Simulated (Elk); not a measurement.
## Magnetic state of GdNi from several starts

Does GdNi prefer parallel or opposed moments, or none?

Main program and level: Elk 11.2.3 (patched build); PBE with U = 6.00 eV on Gd f; all-electron APW+lo, Dirac cores, scalar-relativistic bands.

## Step 1: The starting structure

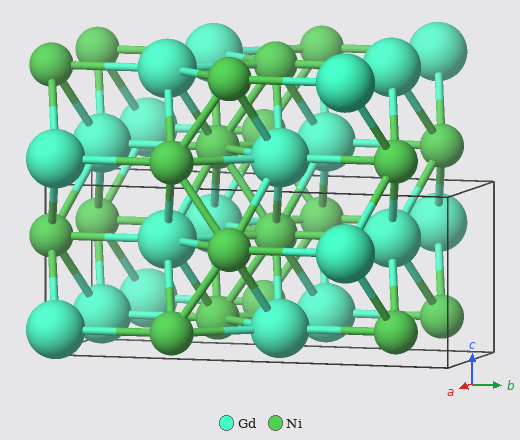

Start, viewed slightly off an axis; gadolinium teal, nickel green. 2×1×2 cells are drawn. This picture shows the conventional cell, with its axes. Some periodic images of atoms are drawn too.

## Step 2: Start 1: ferro ++++

The parallel start comes first: it fits the smallest cell, keeps the most symmetry and shows whether parallel moments form. A Hubbard term is added for the open shell, at a value in common use.

The last three numbers of an atom's line are a seed field in its sphere. It points against the wanted moment and shrinks by the factor reducebf each loop.

The input, elk.in:

```
tasks
  0
  33
  73

xctype
  20

rgkmax
  7.0

nempty
  8

swidth
  0.001837

reducebf
  0.6

epsengy
  1e-05

maxscl
  100

lmaxi
  3

spinpol
  .true.

sppath
  './'

avec
  3.56969264942 -9.79350564087 0.00000000000
  3.56969264942 9.79350564087 0.00000000000
  0.00000000000 0.00000000000 7.97653397205

atoms
  2
  'Gd.in'
  2
  0.8600000000 0.1400000000 0.2500000000   0.000000 0.000000 -0.500000
  0.1400000000 0.8600000000 0.7500000000   0.000000 0.000000 -0.500000
  'Ni.in'
  2
  0.5720000000 0.4280000000 0.2500000000   0.000000 0.000000 -0.100000
  0.4280000000 0.5720000000 0.7500000000   0.000000 0.000000 -0.100000

ngridk
  10 10 10

dft+u
  1 1
  1 3 0.220496 0.000000

plot3d
  0 0 0
  1 0 0
  0 1 0
  0 0 1
  28 28 22
```

Command:

```
$ OMP_NUM_THREADS=8 elk
```

Numbers of over 12 decimals in the logs are rounded to 6 here.

The log of the run:

```text
Warning(init1): few empty states an atom for a second variation :    8.000000000
 they are its basis, with spin, DFT+U, afieldc (12 by default), in Hartree-Fock and RDMFT; 30 and more for pressures
Warning(gndstate): core states of species 2 leak from the muffin-tin :   0.2793982944E-03
Warning(gndstate): forces or DFT+U at lmaxo under 8 : 6
  [figures from our tests cut]: type lmaxo 8 and lmaxapw 10

--- INFO.OUT ---
┌─────────────────────────┐
│ Elk code version 11.2.3 │
└─────────────────────────┘

All units are atomic (Hartree, Bohr, etc.)

┌─────────────────────────────────────────────────┐
│ Ground-state run starting from atomic densities │
└─────────────────────────────────────────────────┘

Lattice vectors :
   3.569692649      -9.793505641       0.000000000
   3.569692649       9.793505641       0.000000000
   0.000000000       0.000000000       7.976533972

Reciprocal lattice vectors :
  0.8800737100     -0.3207832587       0.000000000
  0.8800737100      0.3207832587      -0.000000000
  -0.000000000       0.000000000      0.7877087127

Unit cell volume      :    557.7161460
Brillouin zone volume :   0.4447606819

Muffin-tin inner radius fraction :   0.1000000000E-01

Nuclei treated as point charges

Species : 1 (Gd)
 parameters loaded from : Gd.in
 name : gadolinium
 nuclear charge    :   -64.00000000
 electronic charge :    64.00000000
 atomic mass :    286649.2145
 muffin-tin radius :    2.800000000
 number of radial points in muffin-tin :   1393
 inner part over the whole radius :   0.9992705866E-02
 number on inner part of muffin-tin    :    998
 approximate nuclear radius :   0.9600684756E-04
 number of mesh points to nuclear radius :    511
 atomic positions (lattice), magnetic fields (Cartesian) :
  1 :   0.36000000  0.14000000  0.25000000    0.00000000  0.00000000 -0.50000000
  2 :  -0.36000000 -0.14000000 -0.25000000    0.00000000  0.00000000 -0.50000000

Species : 2 (Ni)
 parameters loaded from : Ni.in
 name : nickel
 nuclear charge    :   -28.00000000
 electronic charge :    28.00000000
 atomic mass :    106991.5231
 muffin-tin radius :    2.400000000
 number of radial points in muffin-tin :    993
 inner part over the whole radius :   0.9944305101E-02
 number on inner part of muffin-tin    :    701
 approximate nuclear radius :   0.7325707712E-04
 number of mesh points to nuclear radius :    335
 atomic positions (lattice), magnetic fields (Cartesian) :
  1 :   0.07200000  0.42800000  0.25000000    0.00000000  0.00000000 -0.10000000
  2 :  -0.07200000 -0.42800000 -0.25000000    0.00000000  0.00000000 -0.10000000

Total number of atoms per unit cell :    4
Total muffin-tin volume :    299.7163167
 ratio of muffin-tin to unit cell volume :   0.5373993901

Spin treatment :
 spin-polarised
 global magnetic field (Cartesian) :    0.000000000       0.000000000       0.000000000
 collinear magnetisation in z-direction

Number of Bravais lattice symmetries :    8
Number of crystal symmetries         :    8
Crystal has inversion symmetry
Real symmetric eigensolver will be used

k-point grid :     10    10    10
k-point offset :    0.000000000       0.000000000       0.000000000
k-point set is reduced with full crystal symmetry group
Total number of k-points :      186

Muffin-tin radius times maximum |G+k| :    7.000000000
 using average radius
Maximum |G+k| for APW functions       :    2.692307692
Maximum (1/2)|G+k|²                   :    3.624260355
Maximum |G| for potential and density :    12.00000000
Constant for pseudocharge density :    8
 order of it for each species :   15  15
 order of it for pair densities of each species (exact exchange by exxq0 0: 15) :   11   8
Radial integration step length :    1

G-vector grid sizes :     40    40    32
Number of G-vectors :    16295

Maximum angular momentum used for
 APW functions            :    8
 outer part of muffin-tin :    6
 inner part of muffin-tin :    3

Total nuclear charge    :   -184.0000000
Total core charge       :    116.0000000
Total valence charge    :    68.00000000
Total excess charge     :    0.000000000
Total electronic charge :    184.0000000

Effective Wigner radius, rₛ :   0.8977779372

Number of empty states         :     32
Total number of valence states :    134
Total number of core states    :    116

Third-order local-orbitals added for an l without core states : T
Total number of local-orbitals :    112

Exchange-correlation functional :     20     0     0
 Perdew-Burke-Ernzerhof, Phys. Rev. Lett. 77, 3865 (1996)
 gradient requirement :    1
 generalised gradient approximation (GGA)

DFT+U calculation
 fully localised limit (FLL)
 see Phys. Rev. B 52, R5467 (1995)
 species : 1 (Gd), l = 3, U =   0.22049600, J =   0.00000000

Smearing type :    3
 Fermi-Dirac
Smearing width :   0.1837000000E-02
Effective electronic temperature (K) :    580.0787206

Mixing type :    3
 Broyden mixing, J. Phys. A: Math. Gen. 17, L317 (1984)

Kohn-Sham potential initialised from atomic data

┌──────────────────────────────┐
│ Self-consistent loop started │
└──────────────────────────────┘

┌─────────────────┐
│ Loop number : 1 │
└─────────────────┘

Energies :
 Fermi                       :     0.145138
 sum of occupied eigenvalues :     -15659.913880992
 electron kinetic            :      27700.620076884
 core electron kinetic       :      26951.656847291
 Coulomb                     :     -52674.525983196
 Coulomb potential           :     -42509.537205035
 nuclear-nuclear             :     -2549.2371197467
 electron-nuclear            :     -57802.235325625
 Hartree                     :      7676.9464621754
 Madelung                    :     -31419.757380679
 xc potential                :     -849.79962977937
 xc effective B-field        :     -1.331941
 external B-field            :      0.000000
 exchange                    :     -619.21655108360
 correlation                 :     -9.959299
 DFT+U                       :      1.514599
 electron entropic           :    -0.69777316133086E-03
 total energy                :     -25601.567855541
 (external B-field energy excluded from total)

Density of states at Fermi energy :    62.56193638
 (states/Hartree/unit cell)

Estimated indirect band gap :   0.2177343809E-03
 from k-point 86 to k-point 6
Estimated direct band gap   :   0.2944913075E-02
 at k-point 105

Charges :
 core                        :    116.0000000
 valence                     :    68.00000000
 interstitial                :    4.611438618
 muffin-tins (core leakage)
  species : 1 (Gd)
   atom 1                    :    61.69177228     (  0.1006509263E-04)
   atom 2                    :    61.69177228     (  0.1006509263E-04)
  species : 2 (Ni)
[...]
total in muffin-tins        :    179.3885614
 total calculated charge     :    183.9981154
 total charge                :    184.0000000
 error                       :   0.1884568299E-02

Moments :
 interstitial                :   0.1510116986
 muffin-tins
  species : 1 (Gd)
   atom 1                    :    6.941466170
   atom 2                    :    6.941466170
  species : 2 (Ni)
   atom 1                    :   0.4502679217
   atom 2                    :   0.4502679217
 total in muffin-tins        :    14.78346818
 total moment                :    14.93447988

┌─────────────────┐
│ Loop number : 2 │
└─────────────────┘

Energies :
 Fermi                       :     0.147610
 sum of occupied eigenvalues :     -15661.140228945
 electron kinetic            :      27697.708513605
 core electron kinetic       :      26951.207060552
 Coulomb                     :     -52674.290096027
 Coulomb potential           :     -42509.871660048
 nuclear-nuclear             :     -2549.2371197467
 electron-nuclear            :     -57801.413331054
 Hartree                     :      7676.3603547733
 Madelung                    :     -31419.354266003
 xc potential                :     -847.67001748264
 xc effective B-field        :     -1.359587
 external B-field            :      0.000000
 exchange                    :     -619.18893138871
 correlation                 :     -9.957898
 DFT+U                       :      1.523833
 electron entropic           :    -0.62881642226845E-03
 total energy                :     -25604.205208394
 (external B-field energy excluded from total)

Density of states at Fermi energy :    56.08787908
 (states/Hartree/unit cell)

Estimated indirect band gap :   0.1262759277E-03
 from k-point 158 to k-point 185
Estimated direct band gap   :   0.6163729556E-02
 at k-point 10

Charges :
 core                        :    116.0000000
 valence                     :    68.00000000
 interstitial                :    4.634297860
 muffin-tins (core leakage)
  species : 1 (Gd)
   atom 1                    :    61.69102463     (  0.1004917713E-04)
   atom 2                    :    61.69102463     (  0.1004917713E-04)
  species : 2 (Ni)
   atom 1                    :    27.99182644     (  0.2705719446E-03)
   atom 2                    :    27.99182644     (  0.2705719446E-03)
 total in muffin-tins        :    179.3657021
 total calculated charge     :    183.9981088
 total charge                :    184.0000000
 error                       :   0.1891159500E-02

Moments :
 interstitial                :   0.1678150194
 muffin-tins
  species : 1 (Gd)
   atom 1                    :    7.011466429
   atom 2                    :    7.011466429
  species : 2 (Ni)
   atom 1                    :   0.4434698341
   atom 2                    :   0.4434698341
 total in muffin-tins        :    14.90987253
 total moment                :    15.07768755

RMS change in Kohn-Sham potential (target) :    5.517007864     (  0.1000000000E-05)
Absolute change in total energy (target)   :    2.637352853     (  0.1000000000E-04)

[... loops 3 to 21 left out ...]

┌──────────────────┐
│ Loop number : 22 │
└──────────────────┘

Energies :
 Fermi                       :     0.263173
 sum of occupied eigenvalues :     -15644.302247280
 electron kinetic            :      27691.216321941
 core electron kinetic       :      26952.835306280
 Coulomb                     :     -52667.577994158
 Coulomb potential           :     -42515.719966968
 nuclear-nuclear             :     -2549.2371197467
 electron-nuclear            :     -57782.390720070
 Hartree                     :      7664.0498456580
 Madelung                    :     -31409.718010674
 xc potential                :     -818.41242278831
 xc effective B-field        :     -1.386178
 external B-field            :      0.000000
 exchange                    :     -618.00215109220
 correlation                 :     -9.951887
 DFT+U                       :      1.530404
 electron entropic           :    -0.89449130658962E-03
 total energy                :     -25602.786200306
 (external B-field energy excluded from total)

Density of states at Fermi energy :    80.18678169
 (states/Hartree/unit cell)

Estimated indirect band gap :   0.2407640180E-03
 from k-point 8 to k-point 103
Estimated direct band gap   :   0.2029667980E-02
 at k-point 134

Charges :
 core                        :    116.0000000
 valence                     :    68.00000000
 interstitial                :    5.244567391
 muffin-tins (core leakage)
  species : 1 (Gd)
   atom 1                    :    62.08633657     (  0.9673523969E-05)
   atom 2                    :    62.08633657     (  0.9673523969E-05)
  species : 2 (Ni)
   atom 1                    :    27.29137974     (  0.2793983725E-03)
   atom 2                    :    27.29137974     (  0.2793983725E-03)
 total in muffin-tins        :    178.7554326
 total calculated charge     :    183.9981961
 total charge                :    184.0000000
 error                       :   0.1803942751E-02

Moments :
 interstitial                :   0.5758088371
 muffin-tins
  species : 1 (Gd)
   atom 1                    :    7.229350278
   atom 2                    :    7.229350278
  species : 2 (Ni)
   atom 1                    :  -0.1150072924
   atom 2                    :  -0.1150072924
 total in muffin-tins        :    14.22868597
 total moment                :    14.80449481

RMS change in Kohn-Sham potential (target) :   0.9597091851E-06 (  0.1000000000E-05)
Absolute change in total energy (target)   :   0.2693552233E-05 (  0.1000000000E-04)

Convergence targets achieved

┌──────────────────┐
│ Loop number : 23 │
└──────────────────┘

Energies :
 Fermi                       :     0.263173
 sum of occupied eigenvalues :     -15644.302304658
 electron kinetic            :      27691.216302305
 core electron kinetic       :      26952.835285107
 Coulomb                     :     -52667.578017515
 Coulomb potential           :     -42515.719968212
 nuclear-nuclear             :     -2549.2371197467
 electron-nuclear            :     -57782.390764326
 Hartree                     :      7664.0498665576
 Madelung                    :     -31409.718033409
 xc potential                :     -818.41245847580
 xc effective B-field        :     -1.386180
 external B-field            :      0.000000
 exchange                    :     -618.00215380549
 correlation                 :     -9.951887
 DFT+U                       :      1.530404
 electron entropic           :    -0.89450891304401E-03
 total energy                :     -25602.786245844
 (external B-field energy excluded from total)

Density of states at Fermi energy :    80.18906476
 (states/Hartree/unit cell)

Estimated indirect band gap :   0.2395998825E-03
 from k-point 8 to k-point 103
Estimated direct band gap   :   0.2030398032E-02
 at k-point 134

Charges :
 core                        :    116.0000000
 valence                     :    68.00000000
 interstitial                :    5.244566827
 muffin-tins (core leakage)
  species : 1 (Gd)
   atom 1                    :    62.08633637     (  0.9673523799E-05)
   atom 2                    :    62.08633637     (  0.9673523799E-05)
  species : 2 (Ni)
   atom 1                    :    27.29138022     (  0.2793982944E-03)
   atom 2                    :    27.29138022     (  0.2793982944E-03)
 total in muffin-tins        :    178.7554332
 total calculated charge     :    183.9981961
 total charge                :    184.0000000
 error                       :   0.1803943404E-02

Moments :
 interstitial                :   0.5758276805
 muffin-tins
  species : 1 (Gd)
   atom 1                    :    7.229362521
   atom 2                    :    7.229362521
  species : 2 (Ni)
   atom 1                    :  -0.1150421937
   atom 2                    :  -0.1150421937
 total in muffin-tins        :    14.22864065
 total moment                :    14.80446834

┌──────────────────────────────┐
│ Self-consistent loop stopped │
└──────────────────────────────┘

Warning : core states of species 2 leak from the muffin-tin :   0.2793982944E-03

Warning : forces or DFT+U at lmaxo under 8 : 6

Wrote STATE.OUT
```

Elapsed: 15 min, on 8 threads of Arm Neoverse V2, shared host; peak memory 1.2 GiB; 1.6 h of CPU time.

Spin moment in the muffin-tin sphere by atom:

```
atom  spin moment in the muffin-tin sphere (μB)
 Gd1                                       7.23
 Gd2                                       7.23
 Ni3                                      -0.12
 Ni4                                      -0.12
```

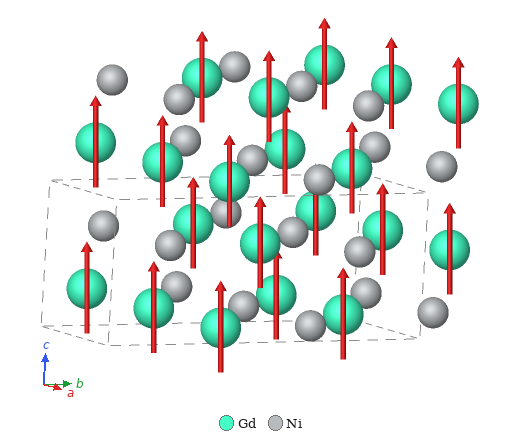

Spin moment in the muffin-tin sphere as arrows, the longest 7.23 μB. Up and down stand for the sign. Arrows give size and sign along the axis of quantisation, drawn up and down the page. 2×1×2 conventional cells are drawn. Some periodic images of atoms are drawn too.

Read from the output:

```yaml
density_of_states_at_the_fermi_level: 2.947 states/eV/cell
moment_between_the_spheres: 0.5758 μB
magnetization: 14.80 μB
final_state: ferromagnetic
```

The moments seeded on 2 Ni atoms fell under 0.15 μB.

After 23 cycles the largest moment stands at 7.23 μB.

(Part 1 of 2 ends here.)

[Logs and program files are shortened in this print: banners, set-up blocks, solver, clock and traceback lines can be left out without a mark of their own.]

[Logs are printed without paths, hosts, clocks, repeated set-up lines and the standing remarks that a program may print on its own settings, such as how far it seeks lower states.]

[Hosts, paths, dates, database ids (printed as entryN), source tags and the programs' standing remarks are cut or masked in the printed files.]

[Where a cell is said to come from a database of computed structures, the database is the Materials Project.]
